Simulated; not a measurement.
# Cost against accuracy in the optics of MnSe2 (model structure)

How far do the settings move the optical read-outs of MnSe2 (model structure)? The structure is a model built here, which may or may not match a known phase.

Program: an electronic-structure code. Level of theory: DFT, PBE, plane-wave PAW, default files, scalar-relativistic, independent-particle optical response without local fields. Results are calculated unless marked as measured.

## Step 1: Starting point

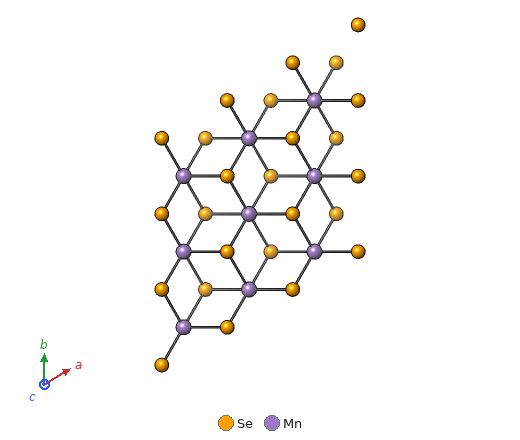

The starting structure, seen from above (selenium orange, manganese light purple). 3×3×1 cells are drawn. Bonds to atoms that aren't drawn are left out. Some periodic images of atoms are drawn too.

The cell holds 3 atoms: 2 Se and 1 Mn. Cell: a = 3.622 Å, b = 3.622 Å, c = 29.433 Å, α = 90.0°, β = 90.0°, γ = 60.0°. All S replaced by Se in a single layer of MnS2. Vacuum lies along c. The height across the vacuum is the one that the program set for its solve, not the one typed.

## Step 2: Relaxation

The structure was built or cut out here, so it is relaxed before any spectrum is computed.

This step: DFT, PBE, plane-wave PAW, default files, scalar-relativistic, relaxation.

The input, input.yaml:

```yaml
crystal:
  lattice:
    - [3.62226785, 0.0, 0.0]
    - [1.81113393, 3.13697597, 0.0]
    - [0.0, 0.0, 18.61412791]
  atoms:
    - { symbol: Se, position: [0.0, 0.0, 0.57565133] }
    - { symbol: Se, position: [0.66666667, 0.66666667, 0.42434867] }
    - { symbol: Mn, position: [0.33333333, 0.33333333, 0.5], spin: 4.0 }
  periodic: [true, true, false]
magnetization:
  spin_polarized: true
kpoints:
  mp_grid: { grid: [9, 9, 1] }
scf:
  occupations: { method: fermi_dirac, width: 0.05 }
hamiltonian:
  xc: pbe
  pseudopotentials: { kind: paw }
output:
  forces: true
  stress: true
relax:
  f_tol: 0.02
  max_steps: 50
  cell: {}
```

The run is started by

```console
> dft run input.yaml --threads 4 --pin off --max-ram 8192MiB --backend cpu --events-out ev --progress --plain --runs-dir out
```

Numbers of over 12 decimals in the logs are rounded to 6 here.

The program printed:

```text
[...]
cell:  # Å, volume = 307.5648 Å³
    - [3.473663, -2.7683212375062394e-9, 0]
    - [1.736831, 3.008280, 0]
    - [0, 0, 29.432734]
  atoms:
    - { symbol: Se, position: [0, 0, 0.365104] }
    - { symbol: Se, position: [0.666667, 0.666667, 0.267325] }
    - { symbol: Mn, position: [0.333333, 0.333333, 0.316215] }
[key lines of the parts left out:]
SCF converged after 9 iterations
Magnetization: 2.8053 μB (24.9027 up, 22.0973 down)
Free energy (F): -14838.433979 eV
Fermi energy:    -5.078007 eV
P = ½ c Tr σ = 0.0453 N/m
```

It took 31 s on 4 threads of Intel Xeon Platinum 8175M at 2.50GHz (Skylake/Cascade Lake), shared host; peak memory 0.87 GiB.

With the open boundary the program solves in a cell lengthened to 29.4 Å along the normal; volumes below are of that cell.

The steps of the relaxation:

```
step  energy less that of the first step (eV)  largest force component (eV/Å)  volume (Å³)
   1                                   0.0000                          0.3374       334.44
   2                                  -0.0394                          0.0684       325.25
   3                                  -0.0604                          0.0947       312.71
   4                                  -0.0624                          0.0230       304.71
   5                                  -0.0637                          0.0023       307.56
  6*                                  -0.0629                          0.0023       307.56
```

Relaxation steps marked * repeat the geometry before them on a plane-wave basis chosen anew for their cell, so energy and pressure can jump there.

Forces are held to the 12 operations that the run works with; a distortion that breaks them can't arise in this run.

```
cell as run  before  after  change
      a (Å)   3.622  3.474  -4.1 %
      b (Å)   3.622  3.474  -4.1 %
```

The atoms that moved most (Å, along periodic axes as changes of fractional coordinates times the final cell, across vacuum about the mean position):

```
atom     dx     dy      dz  length
 Se1  0.000  0.000   0.031   0.031
 Se2  0.000  0.000  -0.031   0.031
```

The relaxed structure:

```xyz
3
Lattice="3.4737 0.0000 0.0000 1.7368 3.0083 0.0000 0.0000 0.0000 29.4327" Properties=species:S:1:pos:R:3
Se    0.0000    0.0000   10.7460
Se    3.4737    2.0055    7.8681
Mn    1.7368    1.0028    9.3071
```

The relaxation ends with a largest force component of 0.0023 eV/Å.

## Step 3: Spectrum

With the density converged, the vertical transitions are summed over the zone.

This step: DFT, PBE, plane-wave PAW, default files, scalar-relativistic, independent-particle optical response without local fields.

input.yaml, the sections that differ from step 2:

```yaml
crystal:
  lattice:
    - [3.4736629149, -2.8e-09, 0.0]
    - [1.7368314598, 3.0082803271, 0.0]
    - [0.0, 0.0, 17.88]
  atoms:
    - { symbol: Se, position: [0.0, 0.0, 0.5804779033] }
    - { symbol: Se, position: [0.6666666667, 0.6666666667, 0.4195220967] }
    - { symbol: Mn, position: [0.3333333333, 0.3333333333, 0.5], spin: 4.0 }
kpoints:
  mp_grid: { grid: [12, 12, 1] }
output:
  optics:
    e_range: [0, 15]
    de: 0.05
    sigma: 0.05
    drude_damping: 0.05
    nscf_kmesh: { grid: [21, 21, 1] }
    bands: { spectra_wanted_up_to: 15 }
# magnetization, scf, hamiltonian: as in step 2
# relax: removed
```

The program printed:

```text
[...]
Crystal: 3 atoms, lattice volume = 186.842 Å³
Basis set: ecut = 420 eV, 3641 PW (Γ)
Bands: 31, of which v1, the nominal top of the filled ones, is band 24 counted from 1 (23 counted from 0)
[...]
k-points: 19 of 144
[...]
SCF 1 converged in 13 iterations: F = -14838.428889 eV  dr2 = 2.69e-12
[...]
SCF converged after 13 iterations
Magnetization: 2.8194 μB (24.9097 up, 22.0903 down)
[...]
Free energy (F): -14838.428889 eV
[...]
Fermi energy:    -0.043622 eV
[...]
(head of the table of spectra)
# intraband_term = drude
# n_periodic_directions = 2
# eps1_interband_at_0(xx yy zz xy xz yz) = 22.837958 22.837958 4.096078 0.000000 0.000000 0.000000
# eps1_interband_at_0_completed(xx yy zz) = 22.861920 22.861920 4.119695
# k_sum = mesh_cells
# eps2_relative_error = 0.0038
# drude_weight_relative_error = 0.0119
# eps1_interband_at_0_relative_error = 0.0136
# f_sum_interband_n_eff(xx yy zz) = 18.056389 18.056389 18.446116
# f_sum_interband_n_eff_momentum_only(xx yy zz) = 15.163599 15.163599 15.530174
# fermi_ev = -0.048729
# fermi_mp_grid = 21 21 1
# fermi_mp_shift = 0 0 0
# occupation_method = fermi_dirac
# smearing_width_ev = 5e-2
# drude_damping_ev = 5e-2
# drude_plasma_energy_squared_ev2(xx yy zz xy xz yz) = 2.624106 2.624106 0.000000 -0.000000 0.000000 0.000000
# drude_plasma_energy_ev(xx yy zz) = 1.619909 1.619909 0.000000
# f_sum_intraband_n_eff(xx yy zz) = 0.355582 0.355582 0.000000
# f_sum_n_eff(xx yy zz) = 18.411971 18.411971 18.446116 of n_electrons = 47.000000
```

The job ended after 63 s (4 threads; peak memory 2.1 GiB; 4 min of CPU time).

Numbers from this step:

* magnetization: 2.819 μB
* absolute magnetization: 3.213 μB
* site moments: -0.06224, -0.06224, 2.803 μB
* strongest absorbance peak: 2.894 eV
* peak absorbance: 14.99 %
* bands summed: 71
* spectra valid up to: 22.25 eV
* program's estimate of the k-sum error in Im epsilon: 0.38 %
* electrons in the f-sum: 18.41

The absorbance of the free sheet, E ∥ x or y has structure finer than the step of the table below, so its rows give means over 1 eV, whole bins alone (the curve runs from 0.3 to 15 eV). Peaks (eV: height): 1.4: 12.1, 2.9: 15.0, 3.9: 11.4, 8.6: 11.5, 9.2: 12.2, 9.7: 14.6, 11.7: 11.5.

Table of absorbance of the free sheet, E ∥ x or y by photon energy; means over each step:

```
photon energy (eV)  absorbance of the free sheet, E ∥ x or y (%)
                 1                                          6.68
                 2                                          8.59
                 3                                          11.3
                 4                                          8.36
                 5                                          5.99
                 6                                          4.81
                 7                                          7.47
                 8                                          8.07
                 9                                          11.1
                10                                          13.0
                11                                          10.3
                12                                          9.76
                13                                          6.69
                14                                          6.26
```

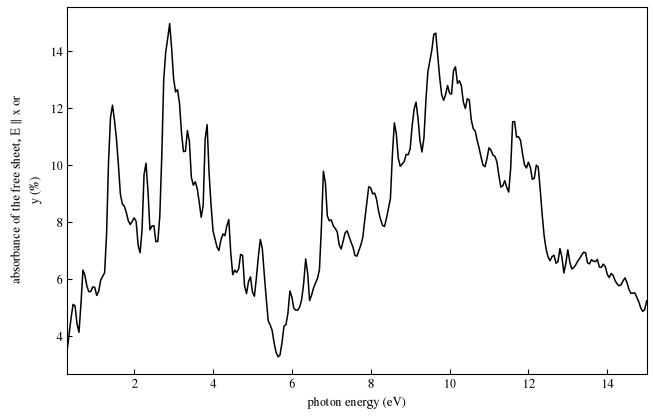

Absorbance of the free sheet, E ∥ x or y against photon energy.

## Step 4: Functional r2SCAN

Against step 3, at the same geometry, the functional and the cutoff change.

One rung up from the GGA: a meta-GGA.

This step: DFT, r2SCAN, plane-wave PAW, default files, scalar-relativistic, independent-particle optical response without local fields.

Edit input.yaml of step 3 so:

```diff
@@ -16,3 +16,3 @@
 hamiltonian:
-  xc: pbe
+  xc: r2scan
   pseudopotentials: { kind: paw }
```

Total energies of two functionals don't compare. The cutoff isn't typed and follows the default for these files.

The program printed:

```text
[...]
Crystal: 3 atoms, lattice volume = 186.842 Å³
Basis set: ecut = 500 eV, 4745 PW (Γ), exchange–correlation on 108×108×540 points (64 copies of the dense FFT grid, shifted against one another)
Bands: 31, of which v1, the nominal top of the filled ones, is band 24 counted from 1 (23 counted from 0)
[...]
k-points: 19 of 144
[...]
SCF 1 converged in 21 iterations: F = -14862.202251 eV  dr2 = 7.83e-13
[...]
SCF converged after 21 iterations
Magnetization: 3.0106 μB (25.0053 up, 21.9947 down)
[...]
Free energy (F): -14862.202251 eV
[...]
Fermi energy:    -0.068972 eV
[...]
(head of the table of spectra)
# intraband_term = drude
# n_periodic_directions = 2
[...]
# eps1_interband_at_0_completed(xx yy zz) = 20.237207 20.237207 3.951919
# k_sum = mesh_cells
# eps2_relative_error = 0.0018
# drude_weight_relative_error = 0.0132
# eps1_interband_at_0_relative_error = 0.0069
# f_sum_interband_n_eff(xx yy zz) = 19.005988 19.005988 19.246550
# f_sum_interband_n_eff_momentum_only(xx yy zz) = 14.528613 14.528613 14.690645
# fermi_ev = -0.081236
# fermi_mp_grid = 21 21 1
# fermi_mp_shift = 0 0 0
# occupation_method = fermi_dirac
# smearing_width_ev = 5e-2
# drude_damping_ev = 5e-2
[...]
# drude_plasma_energy_ev(xx yy zz) = 1.124264 1.124264 0.000000
# f_sum_intraband_n_eff(xx yy zz) = 0.171276 0.171276 0.000000
# f_sum_n_eff(xx yy zz) = 19.177263 19.177263 19.246550 of n_electrons = 47.000000
```

Run time: 3.7 min. Hardware: 4 threads; peak memory 2.8 GiB; 14 min of CPU time.

Read-outs, printed or worked out from the files:

- magnetization: 3.011 μB
- absolute magnetization: 3.809 μB
- site moments: -0.1304, -0.1304, 3.200 μB
- strongest absorbance peak: 3.347 eV
- peak absorbance: 16.58 %
- bands summed: 70
- spectra valid up to: 22.51 eV
- program's estimate of the k-sum error in Im epsilon: 0.18 %
- electrons in the f-sum: 19.18

Bands touch or overlap by little at this level, so the carriers are few and their weight hangs on smearing, mesh and functional.

The absorbance of the free sheet has structure finer than the step of the table below, so its rows give means over 0.5 eV, whole bins alone (the curve runs from 0.3 to 15 eV). Peaks (eV: height): base run 1.45: 12.1, 2.90: 15.0, 3.85: 11.4, 8.60: 11.5, 9.15: 12.2, 9.65: 14.6, 11.65: 11.5; functional r2SCAN 1.50: 14.0, 2.25: 12.2, 2.65: 10.5, 3.35: 16.6, 5.35: 9.88, 10.30: 14.0, 10.75: 15.3.

The runs together. Table of absorbance of the free sheet by photon energy; means over each step:

```
photon energy (eV)  base run (%)  functional r2SCAN (%)
               1.0          5.76                   5.34
               1.5          9.91                   9.61
               2.0          7.95                   8.86
               2.5          8.72                   9.61
               3.0          13.1                   7.15
               3.5          9.65                   12.0
               4.0          8.54                   8.61
               4.5          6.96                   7.84
               5.0          6.14                   6.86
               5.5          4.39                   6.26
               6.0          4.89                   4.33
               6.5          6.00                   3.80
               7.0          8.15                   5.16
               7.5          7.24                   8.15
               8.0          8.56                   8.23
               8.5          9.35                   8.42
               9.0          10.9                   9.04
               9.5          13.0                   10.7
              10.0          12.8                   12.5
              10.5          11.8                   12.7
              11.0          10.3                   12.7
              11.5          10.1                   11.3
              12.0          10.1                   11.0
              12.5          7.39                   10.6
              13.0          6.62                   9.93
              13.5          6.72                   7.50
              14.0          6.26                   7.19
              14.5          5.72                   6.67
```

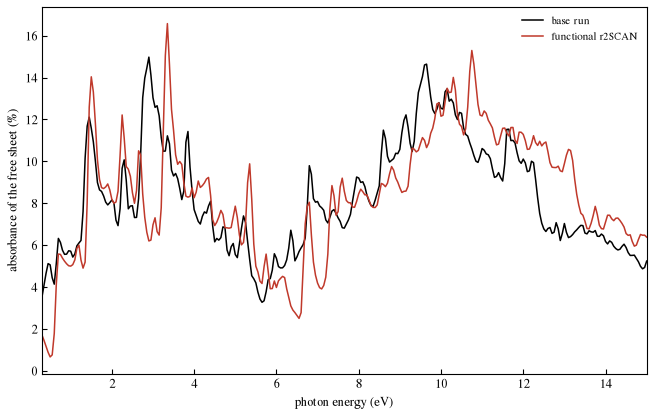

Absorbance of the free sheet, plotted against photon energy.

The strongest peak goes from 2.89 to 3.35 eV, at 3.6 times the base run's time.

## Step 5: Spin-orbit coupling

Does spin-orbit coupling matter here? It needs spinor wave functions, so it costs several times more.

This step: DFT, PBE, plane-wave PAW, default files, with spin-orbit coupling, independent-particle optical response without local fields.

input.yaml, the sections that differ from step 4:

```yaml
crystal:
  lattice:
    - [3.4736629149, -2.8e-09, 0.0]
    - [1.7368314598, 3.0082803271, 0.0]
    - [0.0, 0.0, 17.88]
  atoms:
    - { symbol: Se, position: [0.0, 0.0, 0.5804779033] }
    - { symbol: Se, position: [0.6666666667, 0.6666666667, 0.4195220967] }
    - { symbol: Mn, position: [0.3333333333, 0.3333333333, 0.5], spin: 4.0, spin_axis: [0.0, 0.0, 1.0] }
magnetization:
  noncollinear: true
  spin_orbit: true
hamiltonian:
  xc: pbe
  pseudopotentials: { kind: paw_fr }
# kpoints, scf, output: as in step 4
```

The program printed:

```text
Warning: scf.convergence.dr2_threshold = 1e-7 eV is looser than 1e-11 eV, the default for `output.optics` on PAW and all-electron files: empty levels that such a close leaves unsettled move lines of the spectra; set scf.convergence.dr2_threshold to the tightest value that every SCF of the run reaches
[...]
Crystal: 3 atoms, lattice volume = 186.842 Å³
Basis set: ecut = 420 eV, 3641 PW (Γ)
Bands: 58, of which v1, the nominal top of the filled ones, is band 47 counted from 1 (46 counted from 0)
[...]
k-points: 19 of 144 (time reversal used)
[...]
SCF 1 converged in 15 iterations: F = -14838.920223 eV  dr2 = 2.45e-9
[...]
SCF converged after 15 iterations
[...]
Magnetization: |M| = 2.8179 μB,  M = (+0.0000, +0.0000, +2.8179) μB
[...]
Free energy (F): -14838.920223 eV
[...]
Fermi energy:    -0.039220 eV
[...]
(head of the table of spectra)
# intraband_term = drude
# n_periodic_directions = 2
[...]
# eps1_interband_at_0_completed(xx yy zz) = 18.996273 18.996273 4.117407
# k_sum = mesh_cells
# eps2_relative_error = 0.0017
# drude_weight_relative_error = 0.0045
# eps1_interband_at_0_relative_error = 0.0037
# f_sum_interband_n_eff(xx yy zz) = 17.941470 17.941470 18.327185
# f_sum_interband_n_eff_momentum_only(xx yy zz) = 15.096840 15.096840 15.460986
# fermi_ev = -0.045669
# fermi_mp_grid = 21 21 1
# fermi_mp_shift = 0 0 0
# occupation_method = fermi_dirac
# smearing_width_ev = 5e-2
# drude_damping_ev = 5e-2
[...]
# drude_plasma_energy_ev(xx yy zz) = 1.577839 1.577839 0.000000
# f_sum_intraband_n_eff(xx yy zz) = 0.337353 0.337353 0.000000
# f_sum_n_eff(xx yy zz) = 18.278823 18.278823 18.327185 of n_electrons = 47.000000
```

Elapsed: 9.1 min, on 4 threads; peak memory 3.3 GiB.

This step gave:

| Item | Value |
| --- | --- |
| magnetization | 2.818 μB |
| absolute magnetization | 3.208 μB |
| strongest absorbance peak | 9.635 eV |
| peak absorbance | 14.42 % |
| bands summed | 138 |
| spectra valid up to | 21.79 eV |
| program's estimate of the k-sum error in Im epsilon | 0.17 % |
| electrons in the f-sum | 18.28 |

The absorbance of the free sheet has structure finer than the step of the table below, so its rows give means over 1 eV, whole bins alone (the curve runs from 0.3 to 15 eV). Peaks (eV: height): base run 1.4: 12.1, 2.9: 15.0, 3.9: 11.4, 8.6: 11.5, 9.2: 12.2, 9.7: 14.6, 11.7: 11.5; spin-orbit coupling 1.4: 12.2, 2.2: 9.63, 2.9: 14.2, 3.9: 11.1, 6.8: 9.50, 9.7: 14.4, 11.7: 11.7.

The runs together. The absorbance of the free sheet by photon energy; means over each step:

```
photon energy (eV)  base run (%)  spin-orbit coupling (%)
                 1          6.68                     6.83
                 2          8.59                     8.60
                 3          11.3                     11.3
                 4          8.36                     8.39
                 5          5.99                     5.98
                 6          4.81                     4.87
                 7          7.47                     7.45
                 8          8.07                     8.08
                 9          11.1                     11.0
                10          13.0                     13.0
                11          10.3                     10.3
                12          9.76                     9.76
                13          6.69                     6.72
                14          6.26                     6.27
```

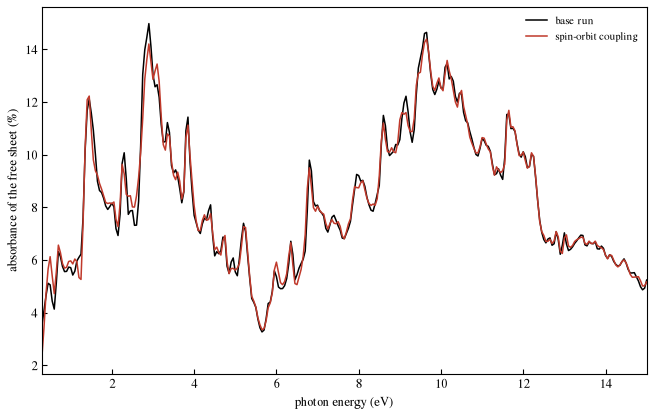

Absorbance of the free sheet against photon energy.

The strongest peak, at 2.89 eV before, now lies at 9.64 eV (another peak of like height takes the lead), at 8.7 times the base run's time.

## Step 6: Another setting tried

In this try the input is made faulty on purpose, to show what that does.

This step: DFT, PBE, plane-wave PAW, default files, scalar-relativistic, independent-particle optical response without local fields.

The input, input.yaml:

```yaml
crystal:
  lattice:
    - [3.4736629149, -2.8e-09, 0.0]
    - [1.7368314598, 3.0082803271, 0.0]
    - [0.0, 0.0, 17.88]
  atoms:
    - { symbol: Se, position: [0.0, 0.0, 0.5804779033] }
    - { symbol: Se, position: [0.6666666667, 0.6666666667, 0.4195220967] }
    - { symbol: Mn, position: [0.3333333333, 0.3333333333, 0.5], spin: 4.0 }
magnetization:
  spin_polarized: true
kpoints:
  mp_grid: { grid: [12, 12, 1] }
scf:
  occupations: { method: fermi_dirac, width: 0.05 }
  n_extra_bands: 1
  max_iter: 60
hamiltonian:
  xc: pbe
  pseudopotentials: { kind: paw }
output:
  optics:
    e_range: [0, 15]
    de: 0.05
    sigma: 0.05
    drude_damping: 0.05
    nscf_kmesh: { grid: [21, 21, 1] }
    bands: scf
```

The program printed:

```text
Error: inconsistent input (scf.n_extra_bands): n_bands = 25 cannot host the net starting moment |Σ_I m_I| = 4.0000 μB: with N_el = 47 the majority spin channel must hold (N_el + |M|)/2 = 25.5000 electrons at no more than one per band — at least 26 bands (25 bands cap the reachable moment at 2·n_bands − N_el = 3.0000 μB); raise scf.n_extra_bands until at least 26 bands are solved (omitted, it auto-derives to 31) or lower the seeds (crystal.atoms[].spin / magnetization.per_species / magnetization.initial_magnetization)
```

Wall time 0.09 s (4 threads); peak memory 0.11 GiB.

The run ended with an error.

The program's message: “Error: inconsistent input (scf.n_extra_bands): n_bands = 25 cannot host the net starting moment |Σ_I m_I| = 4.0000 μB: with N_el = 47 the majority spin channel must hold (N_el + |M|)/2 = 25.5000 elect …”

The change that led to it: output.optics.bands = "scf" and scf.n_extra_bands = 1.

The cure is to go back to the base run's input.

[end of part 1 of 2]

[Logs are printed without paths, hosts, clocks, repeated set-up lines and the standing remarks that a program may print on its own settings, such as how far it seeks lower states.]

[Hosts, paths, dates, database ids (printed as entryN), source tags and the programs' standing remarks are cut or masked in the printed files.]
